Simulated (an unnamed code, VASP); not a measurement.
**Cross-check of Sr3Cr2O8 between VASP and the unnamed code**

Aim: how closely do two programs agree when they are given the same cell, functional and k mesh?

Method: plane waves, with VASP 6.6.1 beside it; single point at PBE, DFT+U, in the unnamed code.

In doubt: warnings of the run leave room for a lower electronic state, so energies may not be the lowest and differences between runs may mislead.

### 1. The starting structure

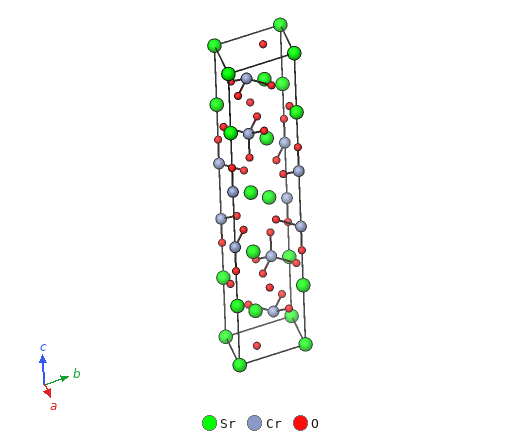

The starting structure, seen slightly off an axis (strontium green, chromium light blue, oxygen red). This picture shows the conventional cell, with its axes. Some periodic images of atoms are drawn too.

Structure file:

```cif
data_structure
_symmetry_space_group_name_H-M 'R-3m:H'
_symmetry_Int_Tables_number 166
_cell_length_a 5.5620
_cell_length_b 5.5620
_cell_length_c 20.2210
_cell_angle_alpha 90.000
_cell_angle_beta 90.000
_cell_angle_gamma 120.000
_cell_volume 541.75
loop_
_atom_site_label
_atom_site_type_symbol
_atom_site_symmetry_multiplicity
_atom_site_Wyckoff_symbol
_atom_site_fract_x
_atom_site_fract_y
_atom_site_fract_z
_atom_site_occupancy
Sr1 Sr 3 a 0.00000 0.00000 0.00000 1
Sr2 Sr 6 c 0.00000 0.00000 0.20300 1
Cr1 Cr 6 c 0.33333 0.66667 0.07167 1
O1 O 6 c 0.00000 0.00000 0.32300 1
O2 O 18 h 0.50267 0.49733 0.23033 1
```

### 2. VASP: single point, PBE, DFT+U

A single point gives forces, pressure and levels at one fixed geometry, so differences don't come from the geometry; what else differs is listed under the comparison.

Lines of VASP's logs that name or quote its potential files are left out.

Contents of INCAR:

```
SYSTEM = Sr3Cr2O8
PREC = Normal
ENCUT = 480
EDIFF = 1E-06
NELM = 150
ISMEAR = -1
SIGMA = 0.1
LREAL = .FALSE.
ALGO = Normal
GGA = PE
NBANDS = 62
ISPIN = 2
MAGMOM = 0 0 0 3 -3 0 0 0 0 0 0 0 0
LDAU = .TRUE.
LDAUTYPE = 2
LDAUL = -1 2 -1
LDAUU = 0 3.5 0
LDAUJ = 0 0 0
LDAUPRINT = 1
LASPH = .TRUE.
LMAXMIX = 4
LORBIT = 11
LWAVE = .FALSE.
LCHARG = .TRUE.
KPAR = 4
AMIX = 0.2
BMIX = 1E-04
AMIX_MAG = 0.8
BMIX_MAG = 1E-04
```

Contents of POSCAR:

```
Sr3Cr2O8
1.0
    2.7810000000      1.6056110986      6.7403300000
   -2.7810000000      1.6056110986      6.7403300000
    0.0000000000     -3.2112221972      6.7403300000
Sr Cr O
3 2 8
Direct
    0.0000000000      0.0000000000      0.0000000000
    0.2030000000      0.2030000000      0.2030000000
    0.7970000000      0.7970000000      0.7970000000
    0.4050000000      0.4050000000      0.4050000000
    0.5950000000      0.5950000000      0.5950000000
    0.3230000000      0.3230000000      0.3230000000
    0.6770000000      0.6770000000      0.6770000000
    0.7330000000      0.2250000000      0.7330000000
    0.7330000000      0.7330000000      0.2250000000
    0.2250000000      0.7330000000      0.7330000000
    0.2670000000      0.7750000000      0.2670000000
    0.7750000000      0.2670000000      0.2670000000
    0.2670000000      0.2670000000      0.7750000000
```

Contents of KPOINTS:

```
Automatic mesh
0
Gamma
6 6 6
0 0 0
```

Potentials, in the order of the species: Sr_sv, Cr_pv and O (PBE family, release 64).

The run is started by

```
> mpirun -np 4 vasp_std
```

Numbers of over 12 decimals in the logs are rounded to 6 here.

What it wrote:

```text
[banner, memory and clock lines left out]
running    4 mpi-ranks, on    1 nodes
 distrk:  each k-point on    1 cores,    4 groups
 distr:  one band on    1 cores,    1 groups

 POSCAR found type information on POSCAR SrCrO
 POSCAR found :  3 types and      13 ions
 LDA part: xc-table for (Slater+PW92), standard interpolation
 POSCAR, INCAR and KPOINTS ok, starting setup
 FFT: planning ... GRIDC
 FFT: planning ... GRID_SOFT
 FFT: planning ... GRID
 WAVECAR not read
 entering main loop
       N       E                     dE             d eps       ncg     rms          rms(c)
DAV:   1     0.101442866353E+04    0.10144E+04   -0.53267E+04  8032   0.158E+03
DAV:   2    -0.828089404558E+01   -0.10227E+04   -0.98367E+03  9360   0.431E+02
DAV:   3    -0.111922121707E+03   -0.10364E+03   -0.10287E+03 10862   0.141E+02
DAV:   4    -0.115088784025E+03   -0.31667E+01   -0.31463E+01 10664   0.235E+01
DAV:   5    -0.115254586785E+03   -0.16580E+00   -0.16550E+00 13888   0.447E+00    0.649E+01
DAV:   6    -0.872087198743E+02    0.28046E+02   -0.87877E+01 11010   0.582E+01    0.271E+01
DAV:   7    -0.884053557135E+02   -0.11966E+01   -0.23777E+01 10748   0.224E+01    0.290E+01
DAV:   8    -0.881639352389E+02    0.24142E+00   -0.17136E+00 11240   0.937E+00    0.189E+01
DAV:   9    -0.888296859217E+02   -0.66575E+00   -0.20127E+00 10438   0.146E+01    0.894E+00
DAV:  10    -0.881678048600E+02    0.66188E+00   -0.74143E-01 10420   0.972E+00    0.122E+00
DAV:  11    -0.881608789190E+02    0.69259E-02   -0.78380E-02 10068   0.165E+00    0.722E-01
DAV:  12    -0.881605113153E+02    0.36760E-03   -0.10518E-02 10130   0.501E-01    0.692E-01
DAV:  13    -0.881621482129E+02   -0.16369E-02   -0.13727E-03 11400   0.324E-01    0.665E-01
DAV:  14    -0.881606594852E+02    0.14887E-02   -0.61546E-03 12726   0.526E-01    0.259E-01
DAV:  15    -0.881606885609E+02   -0.29076E-04   -0.86311E-04  9560   0.128E-01    0.136E-01
DAV:  16    -0.881606724624E+02    0.16099E-04   -0.49545E-05 11624   0.301E-02    0.120E-01
DAV:  17    -0.881606351865E+02    0.37276E-04   -0.73157E-05 10688   0.553E-02    0.693E-02
DAV:  18    -0.881606264394E+02    0.87471E-05   -0.91472E-05  9200   0.448E-02    0.304E-02
DAV:  19    -0.881606274937E+02   -0.10543E-05   -0.13681E-05  9408   0.211E-02    0.145E-02
DAV:  20    -0.881606266303E+02    0.86333E-06   -0.30450E-06  7384   0.842E-03
   1 F= -.88160627E+02 E0= -.88053204E+02  d E =-.214844E+00  mag=    -0.0000
```

Parts of OUTCAR (step 2):

```text
ion  position               nearest neighbor table
   1  0.000  0.000  0.000-   9 2.61  13 2.61  10 2.61  11 2.61  12 2.61   8 2.61   7 3.22   6 3.22
                             7 3.22   7 3.22   6 3.22   6 3.22   4 3.52   5 3.52   4 3.52   5 3.52
   2  0.203  0.203  0.203-   6 2.43  13 2.57  12 2.57  11 2.57   8 2.84  10 2.84   8 2.84  10 2.84
                             9 2.84   9 2.84   5 3.42   5 3.42   5 3.42   3 3.53   3 3.53   3 3.53
   3  0.797  0.797  0.797-   7 2.43   9 2.57   8 2.57  10 2.57  11 2.84  12 2.84  12 2.84  11 2.84
                            13 2.84  13 2.84   4 3.42   4 3.42   4 3.42   2 3.53   2 3.53   2 3.53
   4  0.405  0.405  0.405-   6 1.66  13 1.75  12 1.75  11 1.75   3 3.42   3 3.42   3 3.42   1 3.52
                             1 3.52   1 3.52   2 4.08
   5  0.595  0.595  0.595-   7 1.66   9 1.75   8 1.75  10 1.75   2 3.42   2 3.42   2 3.42   1 3.52
                             1 3.52   1 3.52   3 4.08
   6  0.323  0.323  0.323-   4 1.66   2 2.43   1 3.22   1 3.22   1 3.22
   7  0.677  0.677  0.677-   5 1.66   3 2.43   1 3.22   1 3.22   1 3.22
   8  0.733  0.225  0.733-   5 1.75   3 2.57   1 2.61   2 2.84   2 2.84
   9  0.733  0.733  0.225-   5 1.75   3 2.57   1 2.61   2 2.84   2 2.84
  10  0.225  0.733  0.733-   5 1.75   3 2.57   1 2.61   2 2.84   2 2.84
  11  0.267  0.775  0.267-   4 1.75   2 2.57   1 2.61   3 2.84   3 2.84
  12  0.775  0.267  0.267-   4 1.75   2 2.57   1 2.61   3 2.84   3 2.84
  13  0.267  0.267  0.775-   4 1.75   2 2.57   1 2.61   3 2.84   3 2.84

  LATTYP: Found a trigonal (rhomboedric) cell.
 ALAT       =     7.4661902272
 COS(alpha) =     0.7225186035

 Subroutine GETGRP returns: Found 12 space group operations
 (whereof 12 operations were pure point group operations)

The static configuration has the point symmetry D_3d.

 Found     32 irreducible k-points:

   k-points           NKPTS =     32   k-points in BZ     NKDIM =     32   number of bands    NBANDS=     62

   dimension x,y,z NGX =    40 NGY =   40 NGZ =   40
   dimension x,y,z NGXF=    80 NGYF=   80 NGZF=   80

   ENCUT  =  480.0 eV  35.28 Ry    5.94 a.u.  13.34 13.34 13.34*2*pi/ulx,y,z

   NELECT =     102.0000    total number of electrons

 k-points in reciprocal lattice and weights: Automatic mesh
   0.00000000  0.00000000  0.00000000       0.005
   0.16666667 -0.00000000  0.00000000       0.028
   0.33333333  0.00000000  0.00000000       0.028
   0.50000000  0.00000000  0.00000000       0.014
   0.16666667  0.16666667  0.00000000       0.028
   0.33333333  0.16666667  0.00000000       0.056
   0.50000000  0.16666667  0.00000000       0.056
  -0.33333333  0.16666667 -0.00000000       0.056
  -0.16666667  0.16666667  0.00000000       0.028
[...]
-0.33333333  0.50000000  0.33333333       0.028
   0.50000000  0.50000000  0.50000000       0.005

atom =   4  type =  2  l = 2

 onsite density matrix

spin component  1

  0.5754  0.0000  0.0000 -0.1300  0.0000
  0.0000  0.5870  0.0000  0.0000 -0.1300
  0.0000  0.0000  0.4689 -0.0000 -0.0000
 -0.1300  0.0000 -0.0000  0.5870 -0.0000
  0.0000 -0.1300 -0.0000 -0.0000  0.5754

spin component  2

  0.3045 -0.0000 -0.0000  0.0940  0.0000
 -0.0000  0.2902 -0.0000 -0.0000  0.0940
 -0.0000 -0.0000  0.4155 -0.0000 -0.0000
  0.0940 -0.0000 -0.0000  0.2902  0.0000
  0.0000  0.0940 -0.0000  0.0000  0.3045

 occupancies and eigenvectors

  o =  0.2030  v =  0.0000  0.0000  0.0000  0.0000  0.0000  0.0000 -0.7334  0.0000 -0.0000  0.6798      0.0000  0.0000  0.0000  0.0000  0.0000  0.0000  0.0000  0.0000  0.0000  0.0000
  o =  0.2030  v =  0.0000  0.0000  0.0000  0.0000  0.0000  0.6798  0.0000  0.0000 -0.7334 -0.0000      0.0000  0.0000  0.0000  0.0000  0.0000  0.0000  0.0000  0.0000  0.0000  0.0000
  o =  0.3917  v =  0.0000  0.0000  0.0000  0.0000  0.0000  0.0000 -0.6798 -0.0000 -0.0000 -0.7334      0.0000  0.0000  0.0000  0.0000  0.0000  0.0000  0.0000  0.0000  0.0000  0.0000
[...]
o =  0.7114  v =  0.0000  0.0000  0.0000  0.0000  0.0000  0.0000  0.7227  0.0000  0.0000 -0.6911      0.0000  0.0000  0.0000  0.0000  0.0000  0.0000  0.0000  0.0000  0.0000  0.0000
  o =  0.7114  v =  0.0000  0.0000  0.0000  0.0000  0.0000 -0.6911 -0.0000  0.0000  0.7227 -0.0000      0.0000  0.0000  0.0000  0.0000  0.0000  0.0000  0.0000  0.0000  0.0000  0.0000

 average (electrostatic) potential at core
       1 -36.5701       2 -36.3744       3 -36.3744       4 -74.5938       5 -74.5938
       6 -72.0598       7 -72.0598       8 -71.6498       9 -71.6498      10 -71.6498
      11 -71.6498      12 -71.6498      13 -71.6498

 E-fermi :   3.5318

 spin component 1
 k-point     1 :       0.0000    0.0000    0.0000
  band No.  band energies     occupation
    ...
     48       1.2242      1.00000
     49       1.5131      1.00000
     50       1.7989      1.00000
     51       3.4628      0.66603
     52       3.4628      0.66603
     53       5.8132      0.00000
     54       5.8455      0.00000
     55       5.8455      0.00000
     56       6.0902      0.00000
     57       6.0902      0.00000
    ...

 k-point     2 :       0.1667   -0.0000    0.0000
  band No.  band energies     occupation
    ...
     47       1.2519      1.00000
     48       1.3169      1.00000
     49       1.3521      1.00000
     50       1.6499      1.00000
     51       3.4432      0.70804
     52       3.5540      0.44484
     53       5.7827      0.00000
     54       5.8247      0.00000
     55       5.8937      0.00000
     56       5.9652      0.00000
    ...

 k-point     3 :       0.3333    0.0000    0.0000
  band No.  band energies     occupation
    ...
     47       1.2049      1.00000
     48       1.2350      1.00000
     49       1.3117      1.00000
     50       1.4207      1.00000
     51       3.4056      0.77936
     52       3.7020      0.15420
     53       5.5455      0.00000
     54       5.7980      0.00000
     55       5.8693      0.00000
     56       5.9043      0.00000
    ...

 k-point     4 :       0.5000    0.0000    0.0000
  band No.  band energies     occupation
    ...
     47       1.0653      1.00000
     48       1.1513      1.00000
     49       1.1956      1.00000
     50       1.4503      1.00000
     51       3.3887      0.80703
     52       3.7660      0.08769
     53       5.4124      0.00000
     54       5.8265      0.00000
     55       5.8360      0.00000
     56       5.8502      0.00000
    ...

 k-point     5 :       0.1667    0.1667    0.0000
  band No.  band energies     occupation
    ...
     47       1.2616      1.00000
     48       1.3241      1.00000
     49       1.3708      1.00000
     50       1.6511      1.00000
     51       3.4570      0.67888
     52       3.5356      0.49056
     53       5.7649      0.00000
     54       5.8194      0.00000
     55       5.8998      0.00000
     56       5.9612      0.00000
    ...

 k-point     6 :       0.3333    0.1667    0.0000
  band No.  band energies     occupation
    ...
     47       1.1703      1.00000
     48       1.3089      1.00000
     49       1.3821      1.00000
     50       1.4438      1.00000
     51       3.4283      0.73801
     52       3.6399      0.25331
     53       5.6151      0.00000
     54       5.7935      0.00000
     55       5.8521      0.00000
     56       5.9343      0.00000
    ...

  Total        0.2226319      0.2226319      5.9340674      0.0000000      0.0000000      0.0000000
  in kB        1.9752597      1.9752597     52.6488990      0.0000000      0.0000000      0.0000000
  external PRESSURE =      18.8664728 kB  Pullay stress =       0.0000000 kB

  energy-cutoff  :      480.00
  volume of cell :      180.58
      direct lattice vectors                 reciprocal lattice vectors
     2.781000000  1.605611099  6.740330000     0.179791442  0.103802637  0.049453563
    -2.781000000  1.605611099  6.740330000    -0.179791442  0.103802637  0.049453563
     0.000000000 -3.211222197  6.740330000     0.000000000 -0.207605275  0.049453563

 POSITION                                       TOTAL-FORCE (eV/Angst)
 -----------------------------------------------------------------------------------
      0.00000      0.00000      0.00000         0.000000      0.000000     -0.000000
      0.00000      0.00000      4.10486         0.000000      0.000000     -0.061627
      0.00000      0.00000     16.11613         0.000000      0.000000      0.061627
      0.00000      0.00000      8.18950         0.000000      0.000000      2.278638
      0.00000      0.00000     12.03149         0.000000      0.000000     -2.278638
      0.00000      0.00000      6.53138         0.000000      0.000000     -1.088629
      0.00000      0.00000     13.68961         0.000000      0.000000      1.088629
      1.41275     -0.81565     11.39790        -0.664372      0.383575      0.507380
      0.00000      1.63130     11.39790         0.000000     -0.767150      0.507380
     -1.41275     -0.81565     11.39790         0.664372      0.383575      0.507380
     -1.41275      0.81565      8.82309         0.664372     -0.383575     -0.507380
      1.41275      0.81565      8.82309        -0.664372     -0.383575     -0.507380
      0.00000     -1.63130      8.82309         0.000000      0.767150     -0.507380
 -----------------------------------------------------------------------------------
    total drift:                                0.000000     -0.000000      0.000000

  FREE ENERGIE OF THE ION-ELECTRON SYSTEM (eV)
  ---------------------------------------------------
  free  energy   TOTEN  =       -88.1606266303 eV

  energy  without entropy=      -87.9457821716  energy(sigma->0) =      -88.05320440

 total charge
# of ion       s       p       d       tot
------------------------------------------
    1        1.996   5.785   0.177   7.958
    2        1.999   5.795   0.201   7.996
    3        1.999   5.795   0.201   7.996
    4        0.495   6.577   4.345  11.418
    5        0.495   6.577   4.345  11.418
    6        1.587   3.433   0.000   5.020
    7        1.587   3.433   0.000   5.020
    8        1.580   3.420   0.000   5.000
    9        1.580   3.420   0.000   5.000
   10        1.580   3.420   0.000   5.000
   11        1.580   3.420   0.000   5.000
   12        1.580   3.420   0.000   5.000
   13        1.580   3.420   0.000   5.000
--------------------------------------------------
tot         19.638  57.916   9.271  86.825

 magnetization (x)
# of ion       s       p       d       tot
------------------------------------------
    1        0.000   0.000   0.000   0.000
    2       -0.001   0.000   0.001   0.001
    3        0.001  -0.000  -0.001  -0.001
    4        0.009   0.008   1.188   1.205
    5       -0.009  -0.008  -1.188  -1.205
    6       -0.001  -0.050   0.000  -0.051
    7        0.001   0.050   0.000   0.051
    8        0.001   0.051   0.000   0.052
    9        0.001   0.051   0.000   0.052
   10        0.001   0.051   0.000   0.052
   11       -0.001  -0.051   0.000  -0.052
   12       -0.001  -0.051   0.000  -0.052
   13       -0.001  -0.051   0.000  -0.052
--------------------------------------------------
tot          0.000   0.000   0.000   0.000

[... 1 further part left out ...]
```

The run ends at a pressure of 1.89 GPa, with forces up to 2.3 eV/Å.

(Part 1 of 2 ends here.)

[Lines on the potential files, build, host, timing and source positions are cut from VASP's logs without a mark.]

[Logs are printed without paths, hosts, clocks, repeated set-up lines and the standing remarks that a program may print on its own settings, such as how far it seeks lower states.]

[Hosts, paths, dates, database ids (printed as entryN), source tags and the programs' standing remarks are cut or masked in the printed files.]
